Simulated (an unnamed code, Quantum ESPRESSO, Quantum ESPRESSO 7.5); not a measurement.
**Work function of Ti(0001), 6 layers**

Wanted: work functions and the surface dipole of Ti(0001), 6 layers at several levels, with their cost.

Main program and level: Quantum ESPRESSO 7.5; plane-wave DFT, PBE, GBRV ultrasoft pseudopotentials (cross-check by the unnamed code with PAW datasets).

Experimental background.

For Ti (polycrystalline sample, no single face), “Anisotropic work function of elemental crystals” (2019, arxiv:1902.07811) quotes earlier work: work function, loosely compared (polycrystalline sample, no single face) 4.33 eV.

## Step 1: The starting structure

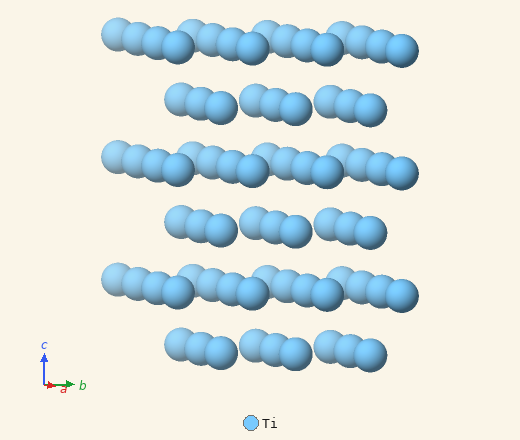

Start, viewed from the side, with the c axis up; titanium blue. 3×3×1 cells are drawn. Some periodic images of atoms are drawn too.

The cell holds 6 atoms: 6 Ti. Cell: a = 2.950 Å, b = 2.950 Å, c = 27.712 Å, α = 90.0°, β = 90.0°, γ = 60.0°. It derives from Ti. Vacuum lies along c.

As a file:

```cif
data_structure
_symmetry_space_group_name_H-M 'P 1'
_symmetry_Int_Tables_number 1
_cell_length_a 2.9500
_cell_length_b 2.9500
_cell_length_c 27.7115
_cell_angle_alpha 90.000
_cell_angle_beta 90.000
_cell_angle_gamma 60.000
_cell_volume 208.85
loop_
_atom_site_label
_atom_site_type_symbol
_atom_site_fract_x
_atom_site_fract_y
_atom_site_fract_z
_atom_site_occupancy
Ti1 Ti 0.66667 0.66667 0.28869 1
Ti2 Ti 0.00000 0.00000 0.37321 1
Ti3 Ti 0.66667 0.66667 0.45774 1
Ti4 Ti 0.00000 0.00000 0.54226 1
Ti5 Ti 0.66667 0.66667 0.62679 1
Ti6 Ti 0.00000 0.00000 0.71131 1
```

## Step 2: Relaxation with pw.x

BFGS moves the free atoms until their forces fall under forc_conv_thr; those flagged 0 0 0 are held.

The input, relax.in:

```
&control
  prefix = 'relax'
  outdir = './out'
  pseudo_dir = './pseudo'
  nstep = 40
  forc_conv_thr = 0.001
  calculation = 'relax'
/
&system
  ibrav = 0
  nat = 6
  ntyp = 1
  ecutwfc = 40
  ecutrho = 200
  occupations = 'smearing'
  smearing = 'mv'
  degauss = 0.02
/
&electrons
  conv_thr = 1e-07
  mixing_beta = 0.4
  electron_maxstep = 120
  mixing_mode = 'local-TF'
/
&ions
/
ATOMIC_SPECIES
  Ti  47.8670  ti_pbe_v1.4.uspp.F.UPF
CELL_PARAMETERS angstrom
  2.95000000000000 0.00000000000000 0.00000000000000
  1.47500000000000 2.55477494116409 0.00000000000000
  0.00000000000000 0.00000000000000 27.71150000000000
ATOMIC_POSITIONS crystal
  Ti  0.666666666700 0.666666666700 0.288688811504
  Ti  0.000000000000 0.000000000000 0.373213286903
  Ti  0.666666666700 0.666666666700 0.457737762301 0 0 0
  Ti  0.000000000000 0.000000000000 0.542262237699 0 0 0
  Ti  0.666666666700 0.666666666700 0.626786713097
  Ti  0.000000000000 0.000000000000 0.711311188496
K_POINTS automatic
  12 12 1 0 0 0
```

Run with:

```bash
$ OMP_NUM_THREADS=1 mpirun -n 4 pw.x -nk 4 -in relax.in > relax.out
```

What it wrote:

```text
Program PWSCF v.7.5 starts
[citation notice left out]

     Parallel version (MPI & OpenMP), running on       4 processor cores
     Number of MPI processes:                 4
     Threads/MPI process:                     1

     MPI processes distributed on     1 nodes
[...]
Current dimensions of program PWSCF are:
     Max number of different atomic species (ntypx) = 10
     Max number of k-points (npk) =  40000
     Max angular momentum in pseudopotentials (lmaxx) =  4
     Message from routine setup:
     using ibrav=0 with symmetry is DISCOURAGED, use correct ibrav instead

     K-points division:     npool     =       4
     Subspace diagonalization in iterative solution of the eigenvalue problem:
     a serial algorithm will be used

     G-vector sticks info
     --------------------
     sticks:   dense  smooth     PW     G-vecs:    dense   smooth      PW
     Sum         433     349    109                67483    48271    8831

     Using Slab Decomposition

     bravais-lattice index     =            0
     lattice parameter (alat)  =       5.5747  a.u.
     unit-cell volume          =    1409.3904 (a.u.)^3
     number of atoms/cell      =            6
     number of atomic types    =            1
     number of electrons       =        72.00
     number of Kohn-Sham states=           43
     kinetic-energy cutoff     =      40.0000  Ry
     charge density cutoff     =     200.0000  Ry
     scf convergence threshold =      1.0E-07
     mixing beta               =       0.4000
     number of iterations used =            8  local-TF  mixing
     energy convergence thresh.=      1.0E-04
     force convergence thresh. =      1.0E-03
     Exchange-correlation=  SLA  PW   PBX  PBC
                           (   1   4   3   4   0   0   0)
     nstep                     =           40

     celldm(1)=   5.574692  celldm(2)=   0.000000  celldm(3)=   0.000000
     celldm(4)=   0.000000  celldm(5)=   0.000000  celldm(6)=   0.000000

     crystal axes: (cart. coord. in units of alat)
               a(1) = (   1.000000   0.000000   0.000000 )
               a(2) = (   0.500000   0.866025   0.000000 )
               a(3) = (   0.000000   0.000000   9.393729 )

     reciprocal axes: (cart. coord. in units 2 pi/alat)
               b(1) = (  1.000000 -0.577350  0.000000 )
               b(2) = (  0.000000  1.154701  0.000000 )
               b(3) = (  0.000000  0.000000  0.106454 )

     PseudoPot. # 1 for Ti read from file:
     ./pseudo/ti_pbe_v1.4.uspp.F.UPF
     Pseudo is Ultrasoft + core correction, Zval = 12.0
     Generated by new atomic code, or converted to UPF format
     Using radial grid of  851 points,  6 beta functions with:
                l(1) =   0
                l(2) =   0
                l(3) =   1
                l(4) =   1
                l(5) =   2
                l(6) =   2
     Q(r) pseudized with  6 coefficients,  rinner =    1.000   1.000   1.000
                                                       1.000   1.000

     atomic species   valence    mass     pseudopotential
     Ti               12.00    47.86700     Ti( 1.00)

     12 Sym. Ops., with inversion, found ( 6 have fractional translation)

   Cartesian axes

     site n.     atom                  positions (alat units)
         1        Ti     tau(   1) = (   1.0000000   0.5773503   2.7118644  )
         2        Ti     tau(   2) = (   0.0000000   0.0000000   3.5058644  )
         3        Ti     tau(   3) = (   1.0000000   0.5773503   4.2998644  )
         4        Ti     tau(   4) = (   0.0000000   0.0000000   5.0938644  )
         5        Ti     tau(   5) = (   1.0000000   0.5773503   5.8878644  )
         6        Ti     tau(   6) = (   0.0000000   0.0000000   6.6818644  )

     number of k points=    19  Marzari-Vanderbilt smearing, width (Ry)=  0.0200
                       cart. coord. in units 2pi/alat
        k(    1) = (   0.0000000   0.0000000   0.0000000), wk =   0.0138889
        k(    2) = (   0.0000000   0.0962250   0.0000000), wk =   0.0833333
        k(    3) = (   0.0000000   0.1924501   0.0000000), wk =   0.0833333
        k(    4) = (   0.0000000   0.2886751   0.0000000), wk =   0.0833333
        k(    5) = (   0.0000000   0.3849002   0.0000000), wk =   0.0833333
        k(    6) = (   0.0000000   0.4811252   0.0000000), wk =   0.0833333
        k(    7) = (   0.0000000  -0.5773503   0.0000000), wk =   0.0416667
        k(    8) = (   0.0833333   0.1443376   0.0000000), wk =   0.0833333
        k(    9) = (   0.0833333   0.2405626   0.0000000), wk =   0.1666667
        k(   10) = (   0.0833333   0.3367877   0.0000000), wk =   0.1666667
[...]
k(   19) = (   0.3333333  -0.5773503   0.0000000), wk =   0.0277778

     Dense  grid:    67483 G-vectors     FFT dimensions: (  27,  27, 240)

     Smooth grid:    48271 G-vectors     FFT dimensions: (  24,  24, 216)

     Estimated max dynamical RAM per process >     127.22 MB

     Estimated total dynamical RAM >     459.47 MB

     Check: negative core charge=   -0.000005

     Initial potential from superposition of free atoms

     starting charge      65.9997, renormalised to      72.0000

     negative rho (up, down):  1.445E-02 0.000E+00
     Starting wfcs are   60 randomized atomic wfcs

     total cpu time spent up to now is        1.7 secs

     per-process dynamical memory:    67.8 Mb

     Self-consistent Calculation

     iteration #  1     ecut=    40.00 Ry     beta= 0.40
     Davidson diagonalization with overlap
     ethr =  1.00E-02,  avg # of iterations =  5.6

     negative rho (up, down):  1.748E-02 0.000E+00

     total cpu time spent up to now is        6.1 secs

     total energy              =    -715.72667541 Ry
     estimated scf accuracy    <       4.23242315 Ry

     iteration #  2     ecut=    40.00 Ry     beta= 0.40
[...]
negative rho (up, down):  2.941E-02 0.000E+00

[...]
total energy              =    -714.99320454 Ry
     estimated scf accuracy    <       1.73389984 Ry

     iteration #  3     ecut=    40.00 Ry     beta= 0.40
[...]
negative rho (up, down):  2.760E-02 0.000E+00

[...]
total energy              =    -715.33284947 Ry
     estimated scf accuracy    <       0.08363383 Ry

     iteration #  4     ecut=    40.00 Ry     beta= 0.40
[...]
negative rho (up, down):  2.673E-02 0.000E+00

[...]
total energy              =    -715.35943809 Ry
     estimated scf accuracy    <       0.02997576 Ry

[...]
Ti               0.0000000000        0.0000000000        0.3723340301
Ti               0.6666666667        0.6666666667        0.4577377623    0   0   0
Ti               0.0000000000        0.0000000000        0.5422622377    0   0   0
Ti               0.6666666667        0.6666666667        0.6276659699
Ti               0.0000000000        0.0000000000        0.7103972424

[...]
NEW-OLD atomic charge density approx. for the potential

     Check: negative core charge=   -0.000005

     negative rho (up, down):  9.322E-03 0.000E+00

     total cpu time spent up to now is      109.9 secs

     per-process dynamical memory:    74.7 Mb

     Self-consistent Calculation

     iteration #  1     ecut=    40.00 Ry     beta= 0.40
     Davidson diagonalization with overlap
     ethr =  1.00E-06,  avg # of iterations = 13.2

     negative rho (up, down):  9.068E-03 0.000E+00

     total cpu time spent up to now is      118.1 secs

     total energy              =    -715.36192999 Ry
     estimated scf accuracy    <       0.08660936 Ry

[...]
iteration # 13     ecut=    40.00 Ry     beta= 0.40
[...]
negative rho (up, down):  9.289E-03 0.000E+00

[...]
End of self-consistent calculation

[...]
the Fermi energy is     4.6062 ev

!    total energy              =    -715.36349259 Ry
     estimated scf accuracy    <       0.00000002 Ry
     smearing contrib. (-TS)   =      -0.00331135 Ry
     internal energy E=F+TS    =    -715.36018123 Ry

     The total energy is F=E-TS. E is the sum of the following terms:
     one-electron contribution =   -5494.28818105 Ry
     hartree contribution      =    2747.74542655 Ry
     xc contribution           =    -108.00564683 Ry
     ewald contribution        =    2139.18822009 Ry

     convergence has been achieved in  13 iterations

     negative rho (up, down):  9.289E-03 0.000E+00

     Forces acting on atoms (cartesian axes, Ry/au):

     atom    1 type  1   force =     0.00000000    0.00000000    0.01857243
     atom    2 type  1   force =     0.00000000    0.00000000   -0.01693426
     atom    3 type  1   force =     0.00000000    0.00000000    0.00354186
     atom    4 type  1   force =     0.00000000    0.00000000   -0.00354186
     atom    5 type  1   force =     0.00000000    0.00000000    0.01693426
     atom    6 type  1   force =     0.00000000    0.00000000   -0.01857243

     Total force =     0.035544     Total SCF correction =     0.000227
     Energy error            =      1.9E-03 Ry
     Gradient error          =      1.9E-02 Ry/Bohr

     number of scf cycles    =   3
     number of bfgs steps    =   2

     energy             old  =    -715.3616218770 Ry
     energy             new  =    -715.3634925892 Ry

     CASE: energy            _new < energy            _old

     new trust radius        =       0.0376048717 bohr
     new conv_thr            =       0.0000000186 Ry

ATOMIC_POSITIONS (crystal)
Ti               0.6666666667        0.6666666667        0.2903208580
Ti               0.0000000000        0.0000000000        0.3716712880
Ti               0.6666666667        0.6666666667        0.4577377623    0   0   0
Ti               0.0000000000        0.0000000000        0.5422622377    0   0   0
Ti               0.6666666667        0.6666666667        0.6283287120
Ti               0.0000000000        0.0000000000        0.7096791420

[...]
NEW-OLD atomic charge density approx. for the potential

     Check: negative core charge=   -0.000005

     negative rho (up, down):  9.997E-03 0.000E+00

     total cpu time spent up to now is      157.5 secs

     per-process dynamical memory:    74.7 Mb

[...]
!    total energy              =    -715.36574546 Ry
[...]
Total force =     0.026432     Total SCF correction =     0.000256
[...]
number of bfgs steps    =   3
[...]
energy             new  =    -715.3657454612 Ry
[...]
new trust radius        =       0.0564073076 bohr
[...]
!    total energy              =    -715.36773533 Ry
[...]
Total force =     0.010821     Total SCF correction =     0.000174
[...]
number of bfgs steps    =   4
[...]
energy             new  =    -715.3677353289 Ry
[...]
new trust radius        =       0.0388401230 bohr
[...]
!    total energy              =    -715.36812498 Ry
[...]
Total force =     0.004334     Total SCF correction =     0.000151
[...]
number of bfgs steps    =   7
[...]
energy             new  =    -715.3681249793 Ry
[...]
new trust radius        =       0.0110315162 bohr
[...]
Self-consistent Calculation

     iteration #  1     ecut=    40.00 Ry     beta= 0.40
     Davidson diagonalization with overlap
     c_bands:  1 eigenvalues not converged
     ethr =  1.00E-06,  avg # of iterations = 11.7

     negative rho (up, down):  1.037E-02 0.000E+00

     total cpu time spent up to now is      460.1 secs

     total energy              =    -715.36286062 Ry
     estimated scf accuracy    <       0.27448892 Ry

[...]
iteration # 17     ecut=    40.00 Ry     beta= 0.40
[...]
negative rho (up, down):  1.084E-02 0.000E+00

[...]
End of self-consistent calculation

          k = 0.0000 0.0000 0.0000 (  6093 PWs)   bands (ev):

   -52.2828 -52.2824 -52.2170 -52.1569 -52.0750 -52.0716 -28.8099 -28.7751
   -28.6515 -28.4064 -28.2553 -28.2553 -28.2552 -28.2552 -28.2051 -28.1841
   -28.1841 -28.1497 -28.1393 -28.1393 -28.0796 -28.0796 -28.0770 -28.0770
    -1.3285  -0.8347  -0.0680   0.8237   1.5202   1.8948   4.3689   4.4058
     4.8632   4.9300   5.1749   5.2368   5.2368   5.2444   5.2444   5.3290
     5.3290   5.3406   5.3406

          k = 0.0000 0.0962 0.0000 (  6073 PWs)   bands (ev):

   -52.2772 -52.2769 -52.2114 -52.1530 -52.0715 -52.0684 -28.7977 -28.7662
   -28.6479 -28.4159 -28.2990 -28.2877 -28.2636 -28.2634 -28.2119 -28.2059
   -28.1927 -28.1550 -28.1486 -28.1454 -28.1045 -28.1038 -28.0851 -28.0821
    -1.1388  -0.6501   0.1094   0.9931   1.6865   2.0530   4.3019   4.3105
     4.7110   4.8186   4.9232   5.1290   5.1456   5.3110   5.3283   5.3313
     5.3662   5.4182   5.4557

          k = 0.0000 0.1925 0.0000 (  6070 PWs)   bands (ev):

   -52.2621 -52.2619 -52.1959 -52.1424 -52.0621 -52.0595 -28.7643 -28.7427
   -28.6403 -28.4555 -28.3931 -28.3639 -28.2861 -28.2858 -28.2818 -28.2609
   -28.2158 -28.1873 -28.1682 -28.1623 -28.1573 -28.1515 -28.1003 -28.0962
    -0.5951  -0.1265   0.6033   1.4542   2.1333   2.4683   3.9640   4.1001
     4.3519   4.4351   4.7123   4.7644   4.8178   5.0431   5.2611   5.3897
     5.5482   5.5495   5.5771

          k = 0.0000 0.2887 0.0000 (  6050 PWs)   bands (ev):

   -52.2413 -52.2412 -52.1740 -52.1283 -52.0492 -52.0476 -28.7214 -28.7157
   -28.6374 -28.5401 -28.5064 -28.4582 -28.3758 -28.3382 -28.3165 -28.3161
   -28.2666 -28.2464 -28.2309 -28.1858 -28.1741 -28.1712 -28.1212 -28.1158
     0.2199   0.6338   1.2786   2.0226   2.6376   2.9049   3.5745   3.8121
     3.9590   4.0845   4.3408   4.5123   4.5323   4.9300   5.1794   5.3306
     5.4162   5.5724   5.5909

          k = 0.0000 0.3849 0.0000 (  6018 PWs)   bands (ev):

   -52.2204 -52.2204 -52.1508 -52.1150 -52.0367 -52.0358 -28.7067 -28.7015
   -28.6569 -28.6370 -28.5924 -28.5555 -28.4584 -28.4008 -28.3467 -28.3460
   -28.3276 -28.2762 -28.2692 -28.2095 -28.1979 -28.1926 -28.1424 -28.1357
     1.1417   1.4220   1.8649   2.3422   2.7416   2.9710   3.3185   3.5822
     3.7125   3.8594   4.1326   4.6132   4.6240   5.0872   5.2092   5.4022
     5.4041   5.4355   5.5828

          k =
[key lines of the parts left out:]
total energy              =    -715.36818718 Ry
the Fermi energy is     4.6144 ev
convergence has been achieved in  16 iterations
```

The job ended after 13 min (4 MPI ranks of Arm Neoverse V1, shared host; peak memory 0.62 GiB; 50 min of CPU time).

Relaxation path:

```
step  energy less that of the first step (eV)  largest force (eV/Å)
   1                                   0.0000                0.5860
   2                                  -0.0263                0.5388
   3                                  -0.0517                0.4775
   4                                  -0.0824                0.3694
   5                                  -0.1094                0.1795
   6                                  -0.1136                0.0940
   7                                  -0.1141                0.0638
   8                                  -0.1147                0.0698
   9                                  -0.1156                0.0787
  10                                  -0.1169                0.0808
  11                                  -0.1186                0.0711
  12                                  -0.1199                0.0380
  13                                  -0.1202                0.0214
```

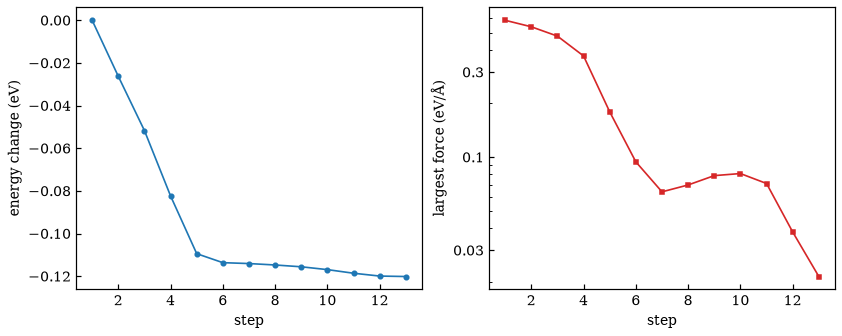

Energy and largest force along the relaxation.

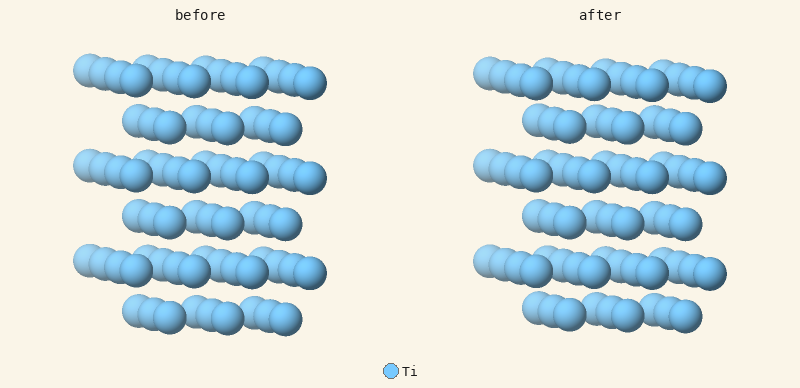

The structure before and after the relaxation, drawn at the same scale.

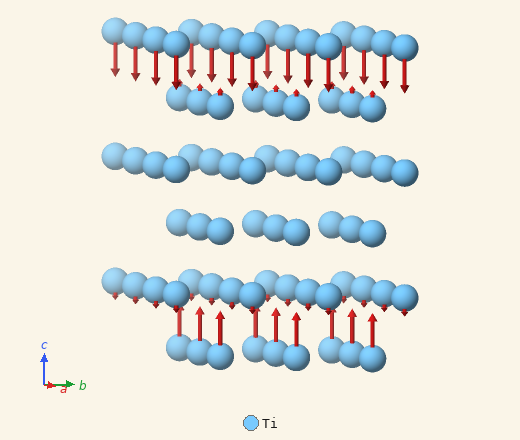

Displacements in the relaxation, exaggerated; the longest in the cell stands for 0.14 Å. 3×3×1 cells are drawn. Some periodic images of atoms are drawn too.

The atoms that moved most (Å):

```
atom     dx     dy      dz  length
 Ti6  0.000  0.000  -0.145   0.145
 Ti1  0.000  0.000   0.145   0.145
 Ti2  0.000  0.000  -0.032   0.032
 Ti5  0.000  0.000   0.032   0.032
```

The relaxation lowers the energy by 20 meV an atom. On the free atoms the largest force ends at 0.021 eV/Å.

Numbers from this step:

```
free energy  : -9733.0846 eV
Fermi energy : 4.603 eV
```

The program's own clock; routines nest. Time by routine:

```
     routine  wall time (s)   calls
       PWSCF          755.9       1
   electrons            746      13
     c_bands          550.7     211
     cegterg          479.4    1056
       h_psi          338.9    5665
        fftw            303  272781
    vloc_psi          273.4    5665
    sum_band          87.37     211
     mix_rho          75.53     211
        ffts          49.98   24781
      calbec          46.75    6980
  add_vuspsi           32.7    5665
       s_psi          32.22    5665
h_psi:calbec          31.83    5665
```

(Continued in part 2 of 6.)

[Logs are printed without paths, hosts, clocks, repeated set-up lines and the standing remarks that a program may print on its own settings, such as how far it seeks lower states.]

[Hosts, paths, dates, database ids (printed as entryN), source tags and the programs' standing remarks are cut or masked in the printed files.]

[Maps of the electrostatic potential energy from the unnamed code leave out the sawtooth potential of an applied field or a dipole correction, so their vacuum need not be flat; planar profiles and work functions include it.]
